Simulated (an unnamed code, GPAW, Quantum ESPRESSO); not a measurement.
# Bilayer H-WS2: surface electronic structure, part 6 of 9

Aim: the bands that angle-resolved photoemission would see on bilayer H-WS2, and the vacuum level.

From the literature, measured:
- Spin–orbit splitting, valence band splitting at K, bilayer, twist angle 11 deg: 400 meV (nano-ARPES; CVD bilayer flake 1b transferred onto epitaxial graphene; 70 K; Bilayer on graphene; splitting at K may include interlayer coupling as well as spin-orbit and twist effects). “Strain and Spin-Orbit Coupling Engineering in Twisted WS2/Graphene Heterobilayer”, 2021, pmc:8625993.
- Band energy, bright A exciton (X0) minus spin-forbidden dark exciton (D1) energy splitting; dark state lies lower: 37 meV (photoluminescence with high and low numerical aperture objectives; exfoliated bilayer encapsulated in hBN; 4 K; Bright-dark exciton splitting from PL lines, includes exciton binding and exchange differences, not a bare band splitting; hBN-encapsulated bilayer). “Quantum interference between dark-excitons and zone-edged acoustic phonons in few-layer WS2”, 2023, pmc:9816112.
- Band energy, direct minus indirect gap in bilayer: 300 meV (photoluminescence; exfoliated bilayer from CVT-grown crystal; Difference of direct and indirect PL emission peaks; exciton binding and phonon energies not removed). “Evolution of Electronic Structure in Atomically Thin Sheets of WS2 and WSe2”, 2012, arxiv:1212.5415.

unnamed code, Quantum ESPRESSO 7.5 and GPAW 26.7.0; DFT, PBEsol, plane-wave PAW, default files, scalar-relativistic (the session's first sound run).

So far, gap on the k-mesh (eV): step 2 (relaxing the atoms, PBEsol) 1.19; step 3 (bands by layer, PBEsol) 1.19; step 4 (with spin–orbit coupling, PBEsol spin-orbit) 1.06; step 6 (the same cell in Quantum ESPRESSO) 1.19.

## 9. Quantum ESPRESSO: bands

Level of this step: DFT, PBEsol, plane waves, ultrasoft GBRV pseudopotentials, scalar-relativistic (Quantum ESPRESSO).

The bands are solved at chosen points on the fixed potential, and their plane-wave coefficients give each state's share by layer.

Contents of bands.in:

```
&control
  calculation = 'bands'
  prefix = 'pes'
  outdir = './tmp'
  pseudo_dir = './pp'
  verbosity = 'high'
/
&system
  ibrav = 0
  nat = 6
  ntyp = 2
  ecutwfc = 40.0
  ecutrho = 200.0
  occupations = 'smearing'
  nbnd = 34
  smearing = 'fd'
  degauss = 0.00147
/
&electrons
  conv_thr = 6e-09
  mixing_beta = 0.3
  electron_maxstep = 120
  mixing_mode = 'local-TF'
  diago_full_acc = .true.
/
ATOMIC_SPECIES
S 32.0600 s_pbesol_v1.4.uspp.F.UPF
W 183.8400 w_pbesol_v1.2.uspp.F.UPF
CELL_PARAMETERS angstrom
 3.121859682 0.000000000 -0.000000000
 -1.560929841 2.703609792 0.000000000
 -0.000000000 0.000000000 24.293690333
ATOMIC_POSITIONS crystal
S 0.666666667 0.333333333 0.685085007
W 0.333333333 0.666666667 0.620350475
S 0.666666667 0.333333333 0.555794807
S -0.000000000 0.000000000 0.443727691
W 0.666666667 0.333333333 0.379095212
S -0.000000000 0.000000000 0.314399232
K_POINTS crystal
48
 0.33333333 0.33333333 0.00000000 1
 0.31666667 0.31666667 0.00000000 1
 0.30000000 0.30000000 0.00000000 1
 0.28333333 0.28333333 0.00000000 1
 0.26666667 0.26666667 0.00000000 1
 0.25000000 0.25000000 0.00000000 1
 ! [... 40 more points ...]
 0.36666667 0.26666667 0.00000000 1
 0.35000000 0.30000000 0.00000000 1
```

Started as:

```console
OMP_NUM_THREADS=1 mpirun -n 8 pw.x -nk 8 -in bands.in > bands.out
```

What it wrote:

```text
[banner, memory and clock lines left out]
Program PWSCF v.7.5 starts

          URL

     Atomic positions and unit cell read from directory:
     ./tmp/pes.save/

     Message from routine setup:
     using ibrav=0 with symmetry is DISCOURAGED, use correct ibrav instead

     G-vector sticks info

     bravais-lattice index     =            0
     lattice parameter (alat)  =       5.8995  a.u.
     unit-cell volume          =    1383.7177 (a.u.)^3
     number of atoms/cell      =            6
     number of atomic types    =            2
     number of electrons       =        52.00
     number of Kohn-Sham states=           34
     kinetic-energy cutoff     =      40.0000  Ry
     charge density cutoff     =     200.0000  Ry
     Exchange-correlation= SLA  PW   PSX  PSC
                           (   1   4  10   8   0   0   0)

     celldm(1)=   5.899460  celldm(2)=   0.000000  celldm(3)=   0.000000
     celldm(4)=   0.000000  celldm(5)=   0.000000  celldm(6)=   0.000000

     crystal axes: (cart. coord. in units of alat)
               a(1) = (   1.000000   0.000000  -0.000000 )
               a(2) = (  -0.500000   0.866025   0.000000 )
               a(3) = (  -0.000000   0.000000   7.781801 )

     reciprocal axes: (cart. coord. in units 2 pi/alat)
               b(1) = (  1.000000  0.577350  0.000000 )
               b(2) = ( -0.000000  1.154701 -0.000000 )
               b(3) = (  0.000000  0.000000  0.128505 )

     PseudoPot. # 1 for S  read from file:
     ./pp/s_pbesol_v1.4.uspp.F.UPF
     Pseudo is Ultrasoft + core correction, Zval =  6.0
     Generated by new atomic code, or converted to UPF format
     Using radial grid of  907 points,  6 beta functions with:
                l(1) =   0
                l(2) =   0
                l(3) =   1
                l(4) =   1
                l(5) =   2
                l(6) =   2
     Q(r) pseudized with  8 coefficients,  rinner =    1.300   1.300   1.300
                                                       1.300   1.300

     PseudoPot. # 2 for W  read from file:
     ./pp/w_pbesol_v1.2.uspp.F.UPF
     Pseudo is Ultrasoft + core correction, Zval = 14.0
     Generated by new atomic code, or converted to UPF format
     Using radial grid of  923 points,  8 beta functions with:
                l(1) =   0
                l(2) =   0
                l(3) =   0
                l(4) =   1
                l(5) =   1
                l(6) =   2
                l(7) =   2
                l(8) =   3
     Q(r) pseudized with  6 coefficients,  rinner =    1.350   1.350   1.350
                                                       1.350   1.350   1.350
                                                       1.350

     atomic species   valence    mass     pseudopotential
     S                 6.00    32.06000     S ( 1.00)
     W                14.00   183.84000     W ( 1.00)

      6 Sym. Ops. (no inversion) found

                                    s                        frac. trans.

      isym =  1     identity

 cryst.   s( 1) = (     1          0          0      )
                  (     0          1          0      )
                  (     0          0          1      )

 cart.    s( 1) = (  1.0000000  0.0000000  0.0000000 )
                  (  0.0000000  1.0000000  0.0000000 )
                  (  0.0000000  0.0000000  1.0000000 )

      isym =  2     120 deg rotation - cryst. axis [0,0,1]

 cryst.   s( 2) = (     0          1          0      )
                  (    -1         -1          0      )
                  (     0          0          1      )

 cart.    s( 2) = ( -0.5000000 -0.8660254  0.0000000 )
                  (  0.8660254 -0.5000000  0.0000000 )
                  (  0.0000000  0.0000000  1.0000000 )

      isym =  3     120 deg rotation - cryst. axis [0,0,-1]

 cryst.   s( 3) = (    -1         -1          0      )
                  (     1          0          0      )
                  (     0          0          1      )

 cart.    s( 3) = ( -0.5000000  0.8660254  0.0000000 )
                  ( -0.8660254 -0.5000000  0.0000000 )
                  (  0.0000000  0.0000000  1.0000000 )

      isym =  4     inv. 180 deg rotation - cart. axis [1,0,0]

 cryst.   s( 4) = (    -1          0          0      )
                  (     1          1          0      )
                  (     0          0          1      )

 cart.    s( 4) = ( -1.0000000  0.0000000  0.0000000 )
                  (  0.0000000  1.0000000  0.0000000 )
                  (  0.0000000  0.0000000  1.0000000 )

      isym =  5     inv. 180 deg rotation - cryst. axis [0,1,0]

 cryst.   s( 5) = (     1          1          0      )
                  (     0         -1          0      )
                  (     0          0          1      )

 cart.    s( 5) = (  0.5000000  0.8660254  0.0000000 )
                  (  0.8660254 -0.5000000  0.0000000 )
                  (  0.0000000  0.0000000  1.0000000 )

      isym =  6     inv. 180 deg rotation - cryst. axis [1,1,0]

 cryst.   s( 6) = (     0         -1          0      )
                  (    -1          0          0      )
                  (     0          0          1      )

 cart.    s( 6) = (  0.5000000 -0.8660254  0.0000000 )
                  ( -0.8660254 -0.5000000  0.0000000 )
                  (  0.0000000  0.0000000  1.0000000 )

   Cartesian axes

     site n.     atom                  positions (alat units)
         1        S      tau(   1) = (   0.5000000   0.2886751   5.3311951  )
         2        W      tau(   2) = (  -0.0000000   0.5773503   4.8274439  )
         3        S      tau(   3) = (   0.5000000   0.2886751   4.3250845  )
         4        S      tau(   4) = (  -0.0000000   0.0000000   3.4530005  )
         5        W      tau(   5) = (   0.5000000   0.2886751   2.9500434  )
         6        S      tau(   6) = (  -0.0000000   0.0000000   2.4465922  )

   Crystallographic axes

     site n.     atom                  positions (cryst. coord.)
         1        S      tau(   1) = (  0.6666667  0.3333333  0.6850850  )
         2        W      tau(   2) = (  0.3333333  0.6666667  0.6203505  )
         3        S      tau(   3) = (  0.6666667  0.3333333  0.5557948  )
         4        S      tau(   4) = (  0.0000000  0.0000000  0.4437277  )
         5        W      tau(   5) = (  0.6666667  0.3333333  0.3790952  )
         6        S      tau(   6) = (  0.0000000  0.0000000  0.3143992  )

     number of k points=    48  Fermi-Dirac smearing, width (Ry)=  0.0015
                       cart. coord. in units 2pi/alat
        k(    1) = (   0.3333333   0.5773503   0.0000000), wk =   0.0416667
        k(    2) = (   0.3166667   0.5484828   0.0000000), wk =   0.0416667
        k(    3) = (   0.3000000   0.5196152   0.0000000), wk =   0.0416667
        k(    4) = (   0.2833333   0.4907477   0.0000000), wk =   0.0416667
        k(    5) = (   0.2666667   0.4618802   0.0000000), wk =   0.0416667
        k(    6) = (   0.2500000   0.4330127   0.0000000), wk =   0.0416667
        k(    7) = (   0.2333333   0.4041452   0.0000000), wk =   0.0416667
        k(    8) = (   0.2166667   0.3752777   0.0000000), wk =   0.0416667
        k(    9) = (   0.2000000   0.3464102   0.0000000), wk =   0.0416667
        k(   10) = (   0.1833333   0.3175426   0.0000000), wk =   0.0416667
        k(   11) = (   0.1666667   0.2886751   0.0000000), wk =   0.0416667
        k(   12) = (   0.1500000   0.2598076   0.0000000), wk =   0.0416667
        k(   13) = (   0.1333333   0.2309401   0.0000000), wk =   0.0416667
        k(   14) = (   0.1166667   0.2020726   0.0000000), wk =   0.0416667
        k(   15) = (   0.1000000   0.1732051   0.0000000), wk =   0.0416667
        k(   16) = (   0.0833333   0.1443376   0.0000000), wk =   0.0416667
[...]
cryst. coord.
[...]
k(   41) = (   0.4666667   0.0666667   0.0000000), wk =   0.0416667
        k(   42) = (   0.4500000   0.1000000   0.0000000), wk =   0.0416667
        k(   43) = (   0.4333333   0.1333333   0.0000000), wk =   0.0416667
        k(   44) = (   0.4166667   0.1666667   0.0000000), wk =   0.0416667
        k(   45) = (   0.4000000   0.2000000   0.0000000), wk =   0.0416667
        k(   46) = (   0.3833333   0.2333333   0.0000000), wk =   0.0416667
        k(   47) = (   0.3666667   0.2666667   0.0000000), wk =   0.0416667
        k(   48) = (   0.3500000   0.3000000   0.0000000), wk =   0.0416667

     Dense  grid:    65961 G-vectors     FFT dimensions: (  27,  27, 216)

     Smooth grid:    47255 G-vectors     FFT dimensions: (  24,  24, 192)

     The potential is recalculated from file :
     ./tmp/pes.save/charge-density

     negative rho (up, down):  1.341E-01 0.000E+00
     Starting wfcs are   42 randomized atomic wfcs

     Band Structure Calculation
     Davidson diagonalization with overlap

     Computing kpt #:     1  of     6 on this pool

     Computing kpt #:     2  of     6 on this pool

     Computing kpt #:     3  of     6 on this pool

     Computing kpt #:     4  of     6 on this pool

     Computing kpt #:     5  of     6 on this pool

     Computing kpt #:     6  of     6 on this pool

     ethr =  1.15E-11,  avg # of iterations = 44.9

     End of band structure calculation

          k = 0.3333 0.5774 0.0000 (  6000 PWs)   bands (ev):

   -70.9543 -70.8482 -35.3590 -35.3187 -35.2537 -35.2133 -35.1913 -35.0855
    -9.4149  -9.3501  -9.3203  -9.2393  -3.1498  -3.0593  -2.7131  -2.5638
    -1.7813  -1.7794  -1.1144  -0.9893  -0.4186  -0.3852   0.3888   0.6176
     2.9029   3.0338   4.9510   5.0541   6.0535   6.1661   7.1400   7.2512
     8.7825   8.7944

          k = 0.3167 0.5485 0.0000 (  5946 PWs)   bands (ev):

   -70.9544 -70.8483 -35.3660 -35.3087 -35.2607 -35.2033 -35.1913 -35.0855
    -9.4319  -9.3595  -9.3263  -9.2481  -3.1307  -3.0395  -2.7715  -2.6165
    -1.7235  -1.7022  -1.0995  -0.9733  -0.4657  -0.3711   0.4147   0.6405
     2.8607   2.9927   5.0030   5.1078   6.0685   6.1840   7.0739   7.2511
     8.7395   8.7690

          k = 0.3000 0.5196 0.0000 (  5944 PWs)   bands (ev):

   -70.9547 -70.8486 -35.3775 -35.2900 -35.2722 -35.1924 -35.1846 -35.0865
    -9.4847  -9.3901  -9.3491  -9.2729  -3.0756  -2.9794  -2.8820  -2.7191
    -1.5829  -1.5526  -1.0544  -0.9286  -0.5482  -0.3761   0.4874   0.7093
     2.7467   2.8785   5.1301   5.2476   6.1088   6.2292   6.9270   7.2024
     8.6428   8.7021

          k = 0.2833 0.4907 0.0000 (  5938 PWs)   bands (ev):

   -70.9552 -70.8492 -35.3859 -35.2806 -35.2692 -35.1942 -35.1638 -35.0883
    -9.5733  -9.4483  -9.3949  -9.3073  -3.0384  -2.9296  -2.8870  -2.7882
    -1.4646  -1.4047  -0.9617  -0.8417  -0.6249  -0.4054   0.5962   0.8138
     2.5940   2.7242   5.2508   5.4287   6.1673   6.2924   6.7704   7.0694
     8.5249   8.6099

          k = 0.2667 0.4619 0.0000 (  5920 PWs)   bands (ev):

[...]
8.4057   8.4973

          k = 0.2500 0.4330 0.0000 (  5930 PWs)   bands (ev):

[...]
8.2983   8.3703

          k = 0.2333 0.4041 0.0000 (  5946 PWs)   bands (ev):

[...]
8.2057   8.2435

          k = 0.2167 0.3753 0.0000 (  5936 PWs)   bands (ev):

[...]
8.1082   8.1385

          k = 0.2000 0.3464 0.0000 (  5924 PWs)   bands (ev):

[...]
7.9912   8.0499

          k = 0.1833 0.3175 0.0000 (  5914 PWs)   bands (ev):

[...]
7.8599   7.9426

          k = 0.1667 0.2887 0.0000 (  5908 PWs)   bands (ev):

[...]
7.7043   7.8033

          k = 0.1500 0.2598 0.0000 (  5902 PWs)   bands (ev):

[...]
7.5181   7.6285

          k = 0.1333 0.2309 0.0000 (  5884 PWs)   bands (ev):

[...]
7.3035   7.4227

          k = 0.1167 0.2021 0.0000 (  5874 PWs)   bands (ev):

[...]
7.0685   7.1955

          k = 0.1000 0.1732 0.0000 (  5862 PWs)   bands (ev):

[...]
6.8248   6.9593

          k = 0.0833 0.1443 0.0000 (  5856 PWs)   bands (ev):

[...]
k = 0.4667 0.3464 0.0000 (  5928 PWs)   bands (ev):

[...]
7.4117   7.7769

          k = 0.4500 0.3753 0.0000 (  5930 PWs)   bands (ev):

[...]
7.4145   7.6324

          k = 0.4333 0.4041 0.0000 (  5930 PWs)   bands (ev):

[...]
7.5716   7.7923

          k = 0.4167 0.4330 0.0000 (  5936 PWs)   bands (ev):

[...]
7.8367   8.0232

          k = 0.4000 0.4619 0.0000 (  5946 PWs)   bands (ev):

[...]
8.1109   8.2615

          k = 0.3833 0.4907 0.0000 (  5956 PWs)   bands (ev):

[...]
8.3673   8.4800

          k = 0.3667 0.5196 0.0000 (  5970 PWs)   bands (ev):

   -70.9546 -70.8485 -35.3832 -35.2867 -35.2779 -35.1921 -35.1813 -35.0863
    -9.4663  -9.3809  -9.3445  -9.2671  -3.0943  -3.0043  -2.9023  -2.7785
    -1.6633  -1.5039  -1.0368  -0.8385  -0.4941  -0.3990   0.4741   0.6814
     2.7680   2.9092   5.1358   5.2421   6.1238   6.2583   6.9977   7.1839
     8.5815   8.6549

          k = 0.3500 0.5485 0.0000 (  5974 PWs)   bands (ev):

   -70.9544 -70.8483 -35.3673 -35.3080 -35.2620 -35.2026 -35.1915 -35.0856
    -9.4294  -9.3584  -9.3261  -9.2471  -3.1327  -3.0418  -2.7755  -2.6274
    -1.7306  -1.6960  -1.0974  -0.9608  -0.4539  -0.3796   0.4135   0.6363
     2.8637   2.9972   5.0023   5.1067   6.0702   6.1880   7.0904   7.2416
     8.7285   8.7630

     XML data file, pseudopotentials, collected wavefunctions

```

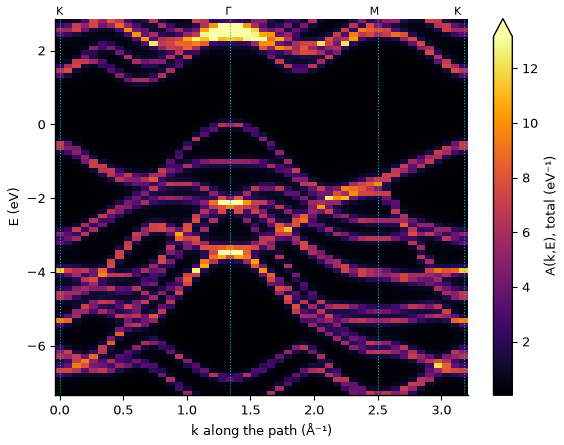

A(k,E), total over k along the path and E. Zero: valence-band maximum.

Peaks of A(k,E) at the labelled points: for each region the eleven nearest the zero at most, each over 6 % of that point's highest, and the highest may be left out; weight and spread sum the levels within three half widths or 0.3 eV, so near peaks share levels. Peaks of the spectral function, the first 40 of 82 rows:

```tsv
point	weight on	E (eV)	A (1/eV)	weight near the peak	rms spread of levels (eV)
K	total	-3.95	11.54	2	0.017
K	total	-3.17	6.65	2	0.114
K	total	-2.93	6.628	2	0.114
K	total	-0.65	7.206	2	0.065
K	total	-0.53	7.053	2	0.065
K	total	1.41	7.536	2	0.052
K	total	1.49	7.572	2	0.052
K	total	2.51	7.416	2	0.056
K	total	2.61	7.504	2	0.056
K	top	-6.61	3.66	0.576	0.011
K	top	-6.11	3.329	0.532	0.02
K	top	-5.33	4.042	0.632	0
K	top	-4.67	2.861	0.493	0.041
K	top	-3.95	4.991	0.857	0.016
K	top	-2.93	3.36	0.551	0.044
K	top	-0.51	5.181	0.842	0.005
K	top	1.51	5.331	0.862	0.001
K	top	2.61	3.643	0.58	0.016
K	middle	-3.95	4.592	0.789	0.016
K	middle	-3.17	2.412	0.786	0.114
K	middle	-2.93	2.801	0.786	0.114
K	middle	-0.65	1.114	0.307	0.065
K	middle	-0.53	1.084	0.307	0.065
K	middle	1.41	1.017	0.271	0.052
K	middle	1.49	1.045	0.271	0.052
K	middle	2.51	2.437	0.639	0.056
K	middle	2.61	2.309	0.639	0.056
Γ	total	-6.85	6.348	1	0
Γ	total	-3.49	17.08	5	0.066
Γ	total	-3.39	15.62	5	0.066
Γ	total	-2.17	20.91	5	0.05
Γ	total	-2.07	16.62	5	0.05
Γ	total	-1.03	6.39	1	0
Γ	total	0.01	6.38	1	0
Γ	total	2.35	15.88	6	0.098
Γ	total	2.45	17.11	8	0.13
Γ	total	2.59	17.18	8	0.13
Γ	total	2.69	15.94	6	0.097
Γ	top	-6.85	2.819	0.444	0
Γ	top	-3.55	2.6	1.902	0.061
```

Levels are drawn here with a half width of 0.05 eV, so heights of A(k,E) don't compare between steps with other widths.

[end of part 6 of 9]

[Logs are printed without paths, hosts, clocks, repeated set-up lines and the standing remarks that a program may print on its own settings, such as how far it seeks lower states.]

[Hosts, paths, dates, database ids (printed as entryN), source tags and the programs' standing remarks are cut or masked in the printed files.]

[Maps of the electrostatic potential energy from the unnamed code leave out the sawtooth potential of an applied field or a dipole correction, so their vacuum need not be flat; work functions include it.]
